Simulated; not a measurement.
# Monolayer T-TaS2, strain -2 %: surface electronic structure, part 3 of 3

Aim: the bands that angle-resolved photoemission would see on monolayer T-TaS2, strain -2 %, and the vacuum level. The plain 1×1 cell leaves out the charge-density wave that the real sheet forms. Spin–orbit coupling is left out of the bands unless a step names it.

DFT, PBEsol, plane-wave PAW, scalar-relativistic; PAW set soft_1.

So far, work function, upper face (eV): step 2 (relaxing the atoms) 4.94.

## Step 3: Layer-resolved bands, DOS and potential (continued)

The intensity has structure finer than the step of the table below, so its rows give means over 2 eV, whole bins alone (the curve runs from -16.7 to 1.43 eV). Peaks (eV: height): S K-beta -3.8: 100.0; S K-beta, E along x -3.7: 97.8; S K-beta, E along y -3.7: 97.8; S K-beta, E along z -2.8: 113; S L2,3 -13.1: 99.9.

Shapes are the site's partial DOS without matrix elements, which overweights lines from ligand s bands. Intensity against emission energy less the core level's binding energy, zero at the Fermi level; means over each step; values in % of the unpolarised maximum:

```
emission energy less the core level's binding energy (eV)  S K-beta  S K-beta, E along x  S K-beta, E along y  S K-beta, E along z  S L2,3  Ta L-beta5
                                                      -14      1.87                 1.76                 1.76                 2.09    59.6        22.3
                                                      -12      2.01                 1.92                 1.92                 2.19    46.9        26.3
                                                      -10      2.67                 2.74                 2.74                 2.54    5.54        30.1
                                                       -8      9.33                 10.2                 10.2                 7.50    2.33        46.9
                                                       -6      51.8                 54.4                 54.4                 46.6    6.12        78.8
                                                       -4      94.3                 90.5                 90.5                  102    8.44        98.1
                                                       -2      69.4                 65.8                 65.8                 76.6    3.56        83.6
                                                        0      16.2                 15.5                 15.5                 16.7   0.947        57.2
```

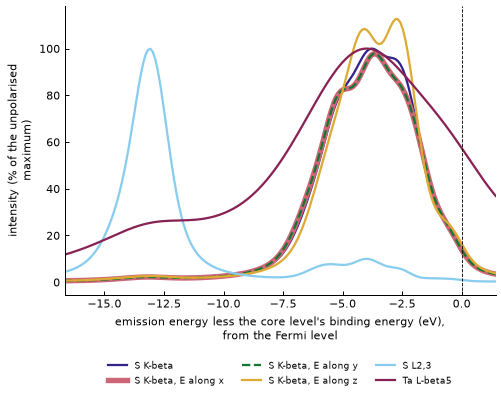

Intensity, plotted against emission energy less the core level's binding energy.

Window up to 5.3 eV. Shell moments, by row:

```
element  shell  occupied states an atom  centre of occupied part (eV)  rms width of occupied part (eV)  centre up to the window's top (eV)  rms width up to the window's top (eV)
      S     3s                    1.735                        -12.14                            2.988                              -11.26                                  4.693
      S     3p                    4.329                        -3.843                            1.766                                -2.4                                  3.242
     Ta     6s                   0.6433                        -10.01                            4.402                              -5.703                                  7.474
     Ta    6p*                   0.2967                        -4.656                            3.457                               2.602                                   3.97
     Ta     5d                    3.939                        -4.728                            3.541                             -0.5694                                  4.441
```

The broadened DOS, unweighted empty DOS has structure finer than the step of the table below, so its rows give means over 0.5 eV, whole bins alone (the curve runs from -0.925 to 4.67 eV). Peaks (eV: height): 0.97: 1.64, 3.77: 2.48.

Broadened DOS, unweighted empty DOS against E, zero at the Fermi level; means over each step:

```csv
E (eV),"broadened DOS, unweighted empty DOS (states/eV/cell)"
-0.5,0.0563
0.0,0.838
0.5,1.15
1.0,1.55
1.5,1.42
2.0,1.38
2.5,1.45
3.0,1.68
3.5,2.25
4.0,2.26
```

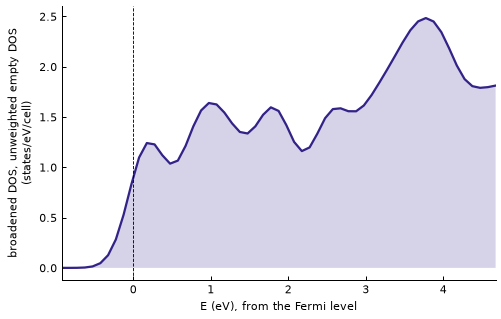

Broadened DOS, unweighted empty DOS against E.

The spectra weight each projected shell by its atomic cross section (Dirac–Hartree–Slater) and angular factor, for unpolarised light with the analyser at 45° from the beam. Broadening, on top of any smearing of the DOS itself: a Gaussian of 0.1 eV and a Lorentzian of 0.1 eV plus 0.08 times the binding energy (full widths), Fermi edge at 300 K. Each atom is damped by exp[−depth/(λ cos θ)], θ = 45° from the normal, λ from the universal curve. The files freeze Ta 4f, so the spectra stop above those lines. Curves are cut 10 eV under the photon energy, above any shell that the free atom's threshold puts out of reach, or at the lower edge of the window: 11.2 eV at 21.2 eV, 16.7 eV at 60 eV, 16.7 eV at 1486.7 eV and 16.7 eV at 8047.8 eV. A star in tables and legends marks shells that hold the states left over by the projection (1.1 % of the filled ones), a stand-in for orbitals that the files don't project on. Dipole terms alone, which is rough above 3 keV; no background, satellites or final-state effects.

How the area divides among the shells (%):

```
shell  21.2 eV  60 eV  1486.7 eV  8047.8 eV
 S 3s      0.0   15.8       29.6       36.8
 S 3p     29.8   43.6       22.2        6.6
Ta 6s      0.0    0.2        1.3        5.1
Ta 5d     70.0   40.4       46.7       50.7
```

Cross sections used, in Mb an electron:

```
shell  21.2 eV  60 eV  1486.7 eV  8047.8 eV
 S 3s        -   0.19     9.8e-4     1.5e-5
 S 3p      1.1   0.18     2.5e-4     8.4e-7
Ta 6s    0.025  0.013     2.3e-4     1.1e-5
Ta 5d      5.2   0.43     0.0012     1.6e-5
```

Regions along c: top from 10.1 to 14.5 Å, middle from 8.4 to 9.6 Å.

States with weight above 0.08 nearest the zero at K of the zone, within the window kept, -7.0 to 4.5 eV (levels that the program groups as degenerate share a row):

```csv
E (eV),"weight, total","weight, top","weight, middle",spin
-5.42,2.00,0.53,0.36,down
-5.42,2.00,0.53,0.36,up
-3.66,2.00,0.54,0.57,down
-3.66,2.00,0.54,0.57,up
-3.54,1.00,0.39,0.04,down
-3.54,1.00,0.39,0.04,up
1.66,2.00,0.34,0.99,down
1.66,2.00,0.34,0.99,up
1.69,1.00,0.05,0.61,down
1.69,1.00,0.05,0.61,up
```

States with weight above 0.08 nearest the zero at Γ of the zone, within the window kept, -7.0 to 4.5 eV (levels that the program groups as degenerate share a row):

```
E (eV)  weight, total  weight, top  weight, middle  spin
 -3.72           2.00         0.33            0.79  down
 -3.72           2.00         0.33            0.79    up
 -2.78           1.00         0.30            0.11  down
 -2.78           1.00         0.30            0.11    up
 -0.51           2.00         0.75            0.07  down
 -0.51           2.00         0.75            0.07    up
  0.21           2.00         0.14            1.10  down
  0.21           2.00         0.14            1.10    up
  0.23           1.00         0.22            0.26  down
  0.23           1.00         0.22            0.26    up
```

States with weight above 0.08 nearest the zero at M of the zone, within the window kept, -7.0 to 4.5 eV (levels that the program groups as degenerate share a row):

```csv
E (eV),"weight, total","weight, top","weight, middle",spin
-2.83,1.00,0.30,0.20,down
-2.83,1.00,0.30,0.20,up
-1.79,1.00,0.35,0.07,down
-1.79,1.00,0.35,0.07,up
-1.27,1.00,0.20,0.33,down
-1.27,1.00,0.20,0.33,up
2.87,1.00,0.01,0.84,down
2.87,1.00,0.01,0.84,up
3.46,1.00,0.07,0.61,down
3.46,1.00,0.07,0.61,up
```

The largest force component on a free atom is 0.046 eV/Å, a little over the usual target of 0.03 eV/Å. The work function differs by 0.11 eV from that of the relaxation's coarser mesh, a measure of the mesh error. The starting moments died away, so the state found is non-magnetic. At the Fermi level the DOS is 1.56 states/eV a cell, and on the broadened curves Ta 5d holds 65 % of the total there.

## Step 4: Summary of results

| Quantity | Value |
| --- | --- |
| work function | 5.05 eV |

What this shows: The Fermi level of monolayer T-TaS2, strain -2 % lies 5.05 eV below the vacuum. At 21.2 eV the valence spectrum has its highest listed peaks within 10.8 eV at 0.1 eV (Ta 5d), 0.6 eV (Ta 5d), 2.5 eV (Ta 5d), 3.8 eV (Ta 5d) and 5.2 eV (Ta 5d). At 1486.7 eV the valence spectrum has its highest listed peaks within 13 eV at 0.1 eV (Ta 5d), 0.6 eV (Ta 5d), 2.5 eV (mixed, S 3p leading), 3.8 eV (Ta 5d) and 5.2 eV (Ta 5d). The shell named is the one with most of the intensity, cross sections included, not always the one with most states there. This material forms a charge-density wave below an ordering temperature, which the 1×1 cell can't hold. The strain counts from the parent's lattice, not from this functional's own. Small or evenly spaced maxima in the DOS and spectra can be ripples of the k-mesh. Spin–orbit coupling is left out, which matters for the heavy atoms here.

Measured cost of the runs behind these results (TaS2, 3 atoms, cutoff 420 eV), all on 4 threads of Arm Neoverse V2, shared host:

| run | level | k-mesh | wall time |
| --- | --- | --- | --- |
| relaxation of atoms | PBEsol+D3(BJ), spin-polarised | 6×6×1 | 4.7 s |
| SCF, states at listed k-points and DOS | PBEsol, spin-polarised | 12×12×1 | 7 s |

[Logs are printed without paths, hosts, clocks, repeated set-up lines and the standing remarks that a program may print on its own settings, such as how far it seeks lower states.]

[Hosts, paths, dates, database ids (printed as entryN), source tags and the programs' standing remarks are cut or masked in the printed files.]

[Maps of the electrostatic potential energy from the program leave out the sawtooth potential of an applied field or a dipole correction, so their vacuum need not be flat; work functions include it.]
